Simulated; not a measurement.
# Single-point calculation of ZnSe

- system: ZnSe (P2₁/m, 4 atoms in the cell)
- method: DFT PBEsol, scalar-relativistic, plane waves, PAW, PAW set soft_1, no spin polarisation

The structure derives from a Materials Project entry. Figures and captions count atoms from 1; the log counts them from 0 in places.

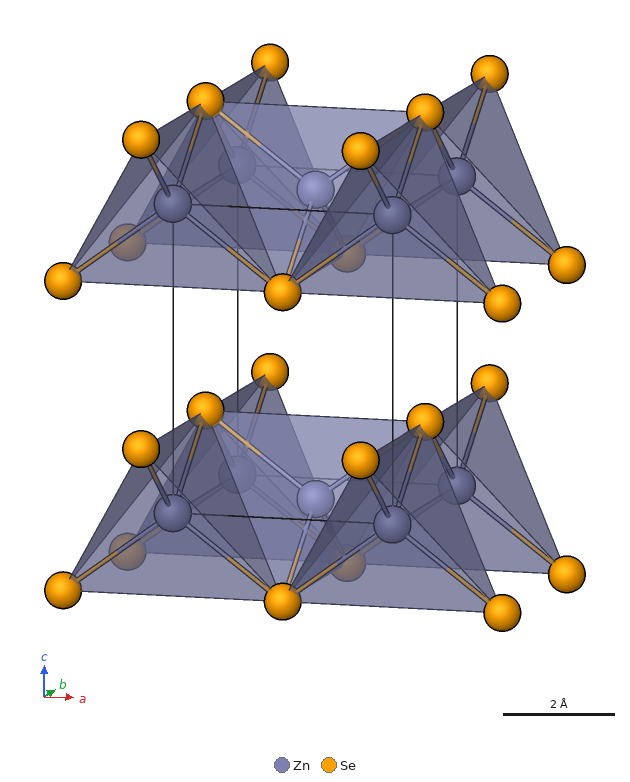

Fig. 1: The input geometry (polyhedral view of the cell of the calculation, seen slightly off an axis; polyhedra are completed across the faces of the cell). An atom can appear more than once, as a periodic image.

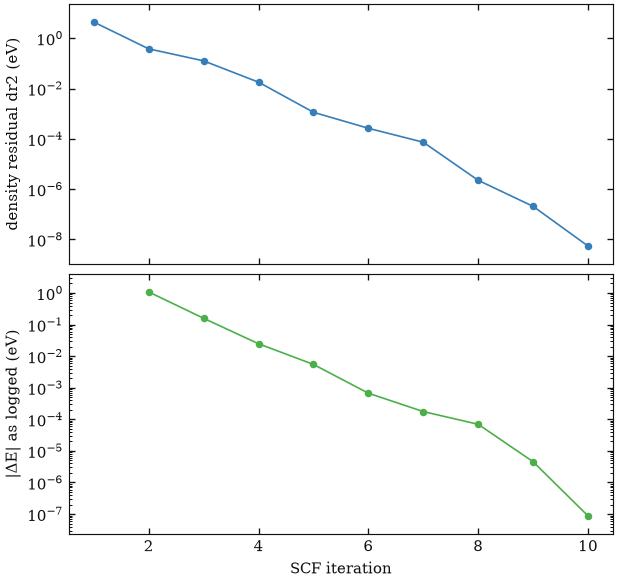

Fig. 2: Convergence of the self-consistent field: density residual dr2 and size of the energy change against the SCF iteration. The residual falls at every step.

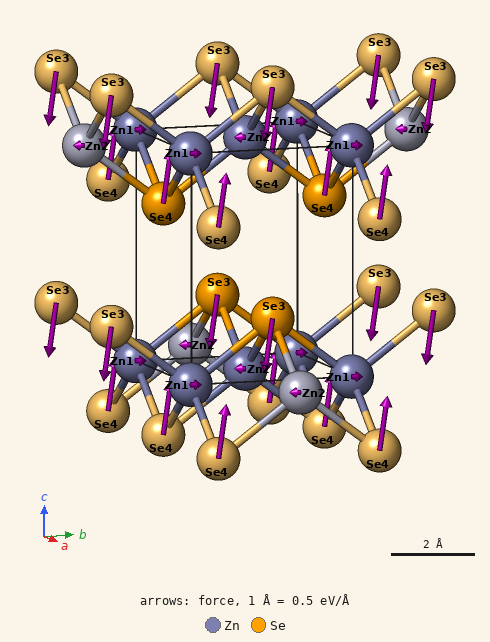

Fig. 3: Forces on the atoms as pink arrows (ball-and-stick view of the cell of the calculation, seen slightly off an axis; neighbours outside the cell are drawn fainter; atoms are numbered from 1 in the order of the input). The largest act on Se3, Se4 (0.68 eV/Å). The geometry is not a stationary point of this energy.

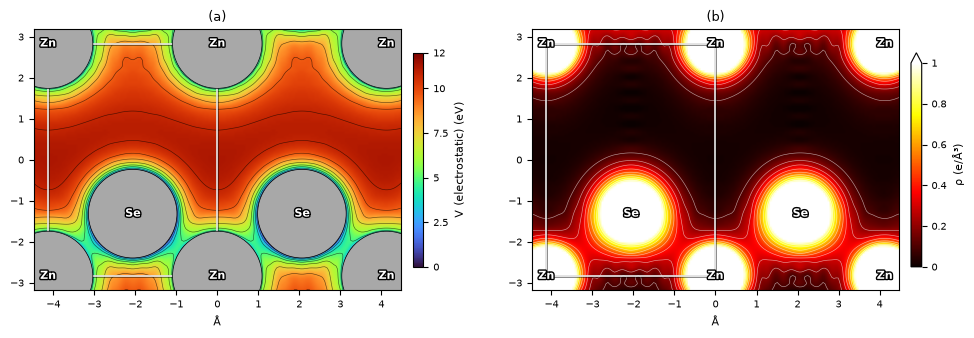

Fig. 4: (a) electrostatic potential (local pseudopotential plus Hartree) felt by an electron; (b) valence electron density on the (100) plane of the conventional cell. Grey discs, where drawn, cover atomic cores. The section cuts through Zn and Se sites. Zn–Se (2.56 Å): the density is about 0.38 e/Å³ at the midpoint. Zn–Se (2.56 Å): ρ is about 0.38 e/Å³ halfway. The density dies away to nearly zero in the voids. Outside the cores the potential energy rises away from the atoms and is highest about 2.4 Å from the nearest atoms; outside the discs it spans about 10 eV, and its zero is arbitrary. In a PAW calculation such maps are meaningful between the atoms, not at the nuclei.

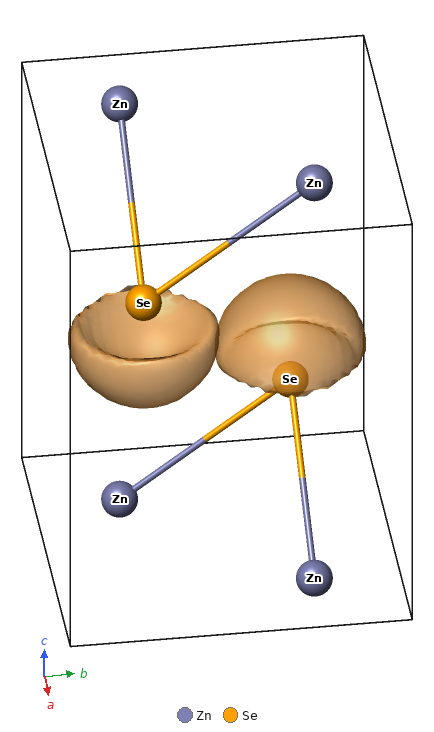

Fig. 5: Isosurface of the electron localisation function at 0.8 (orange), seen at an oblique angle. Core shells and regions of very low density are left out. Sticks mark near contacts. The outline is the cell set on symmetry axes. Profiles from the grid: Zn–Se (2.53 Å): the ELF is about 0.55 at the midpoint. Zn–Se (2.59 Å): the ELF is about 0.55 at the midpoint.

The input that produced these results follows, with the program's output.

Input file
```yaml
crystal:
  lattice:
    - [4.1267681125, 0.0, 0.0]
    - [0.0, 4.1267681125, 0.0]
    - [0.0, 0.0, 5.666855727]
  atoms:
    - { symbol: Zn, position: [0.0, -0.005538838, 0.0] }
    - { symbol: Zn, position: [0.5, 0.505538838, 0.0] }
    - { symbol: Se, position: [0.0, 0.5033900296, 0.2681677028] }
    - { symbol: Se, position: [0.5, -0.0033900296, 0.7318322972] }
basis:
  ecutwfc: 520.0
kpoints:
  mp_grid: { grid: [8, 8, 6] }
hamiltonian:
  xc: pbesol
  pseudopotentials: { kind: paw, paw: { folder: soft_1 } }
scf:
  occupations: { method: gaussian, width: 0.05 }
output:
  forces: true
  stress: true
  eigenvalues: true
  write_density: true
  write_potential: true
  elf: true
  volumetric_format: npy
```

Run as:
```bash
dft run input.yaml --threads 2 --pin off --max-ram 4096MiB --backend cpu --events-out ev --progress --plain --runs-dir out
```

Output
```
Warning: [file] the record states the generating functional pbe (its physics header spells it `PBE`), which answers neither for hamiltonian.xc's functional nor for the pbesol family's — results may be inconsistent (PPs are generated against a specific XC)
Warning: [file] the record states the generating functional pbe (its physics header spells it `PBE`), which answers neither for hamiltonian.xc's functional nor for the pbesol family's — results may be inconsistent (PPs are generated against a specific XC)
Engine: dft, aarch64-unknown-linux-gnu
Pseudopotentials: kind: paw
Pseudopotential: Zn, paw, valence charge 12, recommended cutoff 420 eV (normal), [file]
Pseudopotential: Se, paw, valence charge 16, recommended cutoff 420 eV (normal), [file]
Functional definition: PBEsol
  exchange = pbesol_x
  correlation = pbesol_c
Crystal: 4 atoms, lattice volume = 96.508 Å³
Basis set: ecut = 520 eV, 2589 PW (Γ), exchange–correlation on 64×64×90 points (8 copies of the dense FFT grid, shifted against one another)
Bands: 34, of which v1, the nominal top of the filled ones, is band 28 counted from 1 (27 counted from 0)
Symmetry: 4 space group operations
Space group: P21/m (ITA 11), of the structure as read, at distance tolerance 4.6e-5 Å
k-points: 130 of 384
Non-local potential: Zn, projectors of the file, l = 0: 2, l = 1: 2, l = 2: 3, l = 3: 1
Non-local potential: Se, projectors of the file, l = 0: 2, l = 1: 2, l = 2: 3, l = 3: 1
PAW form: soft (Blöchl's): semilocal exchange-correlation on the pseudo side does not see the compensation charge
PAW frozen core: Zn, regenerated for the run's functional, and the local potential with it (the file was generated under x = pbe(κ = 0.804, μ = 0.2195149727645171), c = pbe(β = 0.06672455060314922))
PAW frozen core: Se, regenerated for the run's functional, and the local potential with it (the file was generated under x = pbe(κ = 0.804, μ = 0.2195149727645171), c = pbe(β = 0.06672455060314922))
PAW one-centre angular grid: Zn, 590 points (default); XC on 64 Gauss nodes
PAW one-centre angular grid: Se, 590 points (default); XC on 64 Gauss nodes
Initial density: superposition of atomic densities (chi_scale 0.1, normalization cell, long waves kept (reshape's long-wave potential 0.13 eV rms))
Initial wavefunctions: pseudopotential atomic-orbital guess
Functional: x = pbesol(κ = 0.804, μ = 0.12345679012345678), c = pbesol(β = 0.046)
SCF iter   1: F=—  HF=-17413.439319 eV  |F-HF|=—  |Δ(HF+E_count)|=         —  Δρ=6.35e-2  dr2=4.39e0  ethr=3.10e-3  ⟨swp⟩=6.5  Hψ=19934  notcnv=0
preconditioner: auto → Resta (q_TF=auto, 2.492 Å⁻¹)  ε∞=4.7  [insulator: Δε(μ)=0.798 eV  Ē_g=11.716 eV  σ=0.050 eV  W_gap=1.00  n_scr=28 (ndim 8)  ℏωp=22.7 eV  f_vac=0.110  D(μ)=0.00/eV (n_scr^D=0)  ε∞_Penn≈4.7]
SCF iter   2: F=—  HF=-17412.362857 eV  |F-HF|=—  |Δ(HF+E_count)|=    1.08e0  Δρ=1.64e-2  dr2=3.78e-1  ethr=3.10e-3  ⟨swp⟩=3.0  Hψ=8531  notcnv=0  defer=228
SCF iter   3: F=—  HF=-17412.204495 eV  |F-HF|=—  |Δ(HF+E_count)|=   1.58e-1  Δρ=1.20e-2  dr2=1.26e-1  ethr=6.75e-4  ⟨swp⟩=2.0  Hψ=7820  notcnv=0  defer=228
SCF iter   4: F=—  HF=-17412.179824 eV  |F-HF|=—  |Δ(HF+E_count)|=   2.47e-2  Δρ=5.10e-3  dr2=1.79e-2  ethr=2.26e-4  ⟨swp⟩=2.3  Hψ=7213  notcnv=0  defer=228
SCF iter   5: F=—  HF=-17412.185296 eV  |F-HF|=—  |Δ(HF+E_count)|=   5.47e-3  Δρ=9.14e-4  dr2=1.14e-3  ethr=3.20e-5  ⟨swp⟩=2.0  Hψ=7832  notcnv=0  defer=228
SCF iter   6: F=—  HF=-17412.184626 eV  |F-HF|=—  |Δ(HF+E_count)|=   6.71e-4  Δρ=5.56e-4  dr2=2.63e-4  ethr=2.04e-6  ⟨swp⟩=2.0  Hψ=7832  notcnv=0  defer=228
SCF iter   7: F=—  HF=-17412.184801 eV  |F-HF|=—  |Δ(HF+E_count)|=   1.76e-4  Δρ=2.65e-4  dr2=7.34e-5  ethr=4.69e-7  ⟨swp⟩=2.0  Hψ=7832  notcnv=0  defer=228
SCF iter   8: F=—  HF=-17412.184871 eV  |F-HF|=—  |Δ(HF+E_count)|=   6.96e-5  Δρ=4.43e-5  dr2=2.24e-6  ethr=1.31e-7  ⟨swp⟩=2.0  Hψ=6532  notcnv=0  defer=228
SCF iter   9: F=—  HF=-17412.184875 eV  |F-HF|=—  |Δ(HF+E_count)|=   4.53e-6  Δρ=1.94e-5  dr2=2.07e-7  ethr=4.00e-9  ⟨swp⟩=2.0  Hψ=6532  notcnv=0  defer=228
SCF iter  10: F=-17412.184875 eV  HF=-17412.184875 eV  |F-HF|=1.07e-8  |Δ(HF+E_count)|=   8.71e-8  Δρ=2.18e-6  dr2=5.45e-9  ethr=1.79e-10  ⟨swp⟩=15.0  Hψ=38345  notcnv=0
SCF 1 converged in 10 iterations: F = -17412.184875 eV  dr2 = 5.45e-9
  greatest PAW one-centre occupation: 1.000 electrons in one spin orbital (limit 2), on the Se atom at site 3 (counted from 0), in its partial waves of l = 2
SCF converged after 10 iterations
Free energy (F): -17412.184875 eV
Harris-Foulkes:  -17412.184875 eV  (|F-HF|=1.07e-8)
Internal energy: -17412.184875 eV  (E = F + TS)
E sigma→0 (E₀):  -17412.184875 eV
Fermi energy:    6.463499 eV
--- Per-component energies (eV) ---
  E_band       = -824.949640
  E_kinetic    = 511.794856
  E_local      = -10202.425753  (includes V_loc(G=0)·N_el)
  E_nonlocal   = 940.859153
  E_hartree    = 4713.625702
  E_xc         = -322.128221
  E_vxc        = -280.046814  (∫ρ·V_xc dr)
  E_paw        = -7895.119888  (= ΣΔE_a)
  E_vpaw       = -1222.382052  (= ΣTr[D̂ρ^β])
  E_aug_tail   = 0.000175  (compensation charges beyond the density's cutoff)
  E_ewald      = -5162.402513
  E_core_change = 3.611615  (= ΣΔE_core)
  E_smearing   = -0.000000  (= −TS)
  E_closure    = 0.000000  (closes the sum)
  Σ components = -17412.184875   (vs F -17412.184875, Δ=0.00e0)
--- Forces (eV/Å), atoms counted from 1 ---
  atom   1  Zn     0.00000000     0.14754862    -0.00756486
  atom   2  Zn     0.00000000    -0.14754862     0.00756486
  atom   3  Se     0.00000000    -0.10086400    -0.66914667
  atom   4  Se     0.00000000     0.10086400     0.66914667
  max |Σ_I F_I| component: 0.00e0 eV/Å
--- Stress (GPa, compression-positive) ---
       -4.080920       0.000000       0.000000
        0.000000      -4.030161      -0.476183
        0.000000      -0.476183      -3.756430
  P = ⅓ Tr σ = -3.9558 GPa (-39.558 kbar)
--- Band table (eV; the first three rows and the last of 130) ---
  k-point 0: bands = ["-41.1677", "-41.1676", "-41.1671", "-41.1668", "-41.1654", "-41.1653", "-41.1626", "-41.1625", "-41.1600", "-41.1599", "-7.3245", "-6.2914", "-1.1246", "-1.1100", "-1.0124", "-1.0118", "-0.9444", "-0.6422", "-0.6411", "-0.5314", "-0.4680", "-0.2633", "1.3923", "3.4057", "3.4097", "5.5860", "5.6671", "5.6760", "7.2509", "7.3919", "8.4875", "11.1541", "11.1579", "11.4645"]
  k-point 1: bands = ["-41.1677", "-41.1676", "-41.1671", "-41.1668", "-41.1654", "-41.1653", "-41.1626", "-41.1625", "-41.1600", "-41.1599", "-7.2760", "-6.3569", "-1.1181", "-1.1100", "-1.0156", "-1.0150", "-0.9635", "-0.6417", "-0.6406", "-0.5304", "-0.4680", "-0.2633", "1.4877", "3.4706", "3.4746", "5.1608", "5.5384", "5.5403", "7.4349", "7.7684", "8.7029", "11.1724", "11.3339", "11.3559"]
  k-point 2: bands = ["-41.1677", "-41.1676", "-41.1670", "-41.1668", "-41.1654", "-41.1654", "-41.1626", "-41.1625", "-41.1600", "-41.1599", "-7.1512", "-6.5152", "-1.1099", "-1.0994", "-1.0219", "-1.0212", "-1.0049", "-0.6407", "-0.6398", "-0.5285", "-0.4680", "-0.2633", "1.6967", "3.6231", "3.6273", "4.5537", "5.2702", "5.2722", "7.5301", "8.5721", "9.2159", "10.7319", "11.7227", "11.7315"]
  k-point 129: bands = ["-41.1676", "-41.1676", "-41.1670", "-41.1670", "-41.1653", "-41.1653", "-41.1623", "-41.1623", "-41.1600", "-41.1600", "-6.3353", "-6.3353", "-1.1433", "-1.1433", "-0.7513", "-0.7513", "-0.6313", "-0.6313", "-0.6274", "-0.6274", "-0.5443", "-0.5443", "1.6005", "1.6005", "2.9438", "2.9438", "3.0923", "3.0923", "10.3850", "10.3850", "10.4944", "10.4944", "13.7744", "13.7744"]
```

Key numbers

| quantity | value |
| --- | --- |
| outcome | converged |
| space group (tolerance 0.01 Å) | P2₁/m (11) |
| electrons treated | 56 |
| free energy | −17412.1849 eV |
| Fermi energy | 6.463 eV |
| gap on the k-point mesh | 1.57 eV |
| pressure | −3.96 GPa |
| largest force (length of the vector) | 0.677 eV/Å |
| hardware | 2 threads of Arm Neoverse N1, 98 GiB of memory available, shared host |
| wall time | 49 s (CPU time 97 s) |
| peak memory | 0.66 GiB |

Remarks

Warnings of the run: the PAW datasets were made with another functional.
